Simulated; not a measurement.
## Run report: NH3, single-point calculation

System: NH3.
Method: RKS BHLYP-D4/def2-TZVPP.

The geometry comes from this level: PBE0-D4/def2-TZVP.

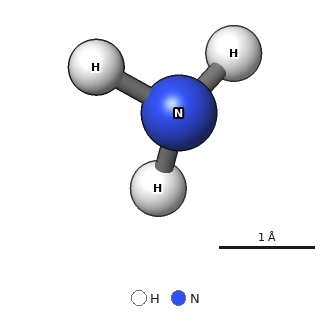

The input geometry (ball-and-stick view, seen at a tilt). Bond lengths as drawn: H–N 1.01 Å.

**Input file**
```yaml
crystal:
  periodic: [false, false, false]
  atoms:
    - {symbol: H, position_ang: [-0.518761, 1.038705, 0.552814]}
    - {symbol: N, position_ang: [-0.903897, 0.193280, 0.955602]}
    - {symbol: H, position_ang: [-0.881548, 0.306617, 1.961579]}
    - {symbol: H, position_ang: [-1.878170, 0.151242, 0.682974]}
basis:
  gaussian: {orbitals: def2-TZVPP}
hamiltonian: {xc: {name: BHLYP}, dispersion: d4}
```

Launched with:
```bash
dft run in.yaml --threads 4 --pin off --events-out ev --progress --plain --max-ram 9574MiB
```

**Output**
```
Functional definition: BHLYP
  name "BHLYP"
  cite "Becke, J. Chem. Phys. 98, 1372 (1993) doi:10.1063/1.464304"
  cite "Becke, Phys. Rev. A 38, 3098 (1988) doi:10.1103/PhysRevA.38.3098"
  cite "Lee, Yang & Parr, Phys. Rev. B 37, 785 (1988) doi:10.1103/PhysRevB.37.785"
  parameter a = 0.5
  exchange = (1 - a)*b88_x + a*exact_x
  correlation = lyp_c
346 factors; their error is unknown
mean field evaluation 1: about -1534.7847 eV, gradient 4.6e1 eV
mean field evaluation 2: about -1534.4136 eV, gradient 4.7e1 eV
mean field evaluation 4: about -1538.7270 eV, gradient 1.3e-1 eV
mean field evaluation 8: about -1538.7356 eV, gradient 1.7e-2 eV
mean field -1538.73561543 eV, -56.5474908748 hartree, gradient 7.6e-5 eV, S^2 0.000000; 0 other end points of the search recorded, 0 dependent functions left out
reference -1538.73571208 eV, -56.5474944264 hartree; 5, 5 occupied and 68, 68 virtual orbitals, 346 factors
Total energy: -1538.74641231 eV, -56.5478876528 hartree
```

**Summary**

```tsv
quantity	value
outcome	converged
total energy	−1538.7464 eV
mean-field energy	−1538.7357 eV
dispersion energy	−0.0107 eV
SCF solution under orbital rotations	stable
hardware	4 threads of AMD EPYC, 31 GiB of memory available, shared host
peak memory	0.48 GiB
```

The BHLYP-D4/def2-TZVPP run behind this (4 atoms in its input) needed 0.1 s of wall time on 4 threads of AMD EPYC 9R45. The machine was shared with other jobs. The program was a development build.
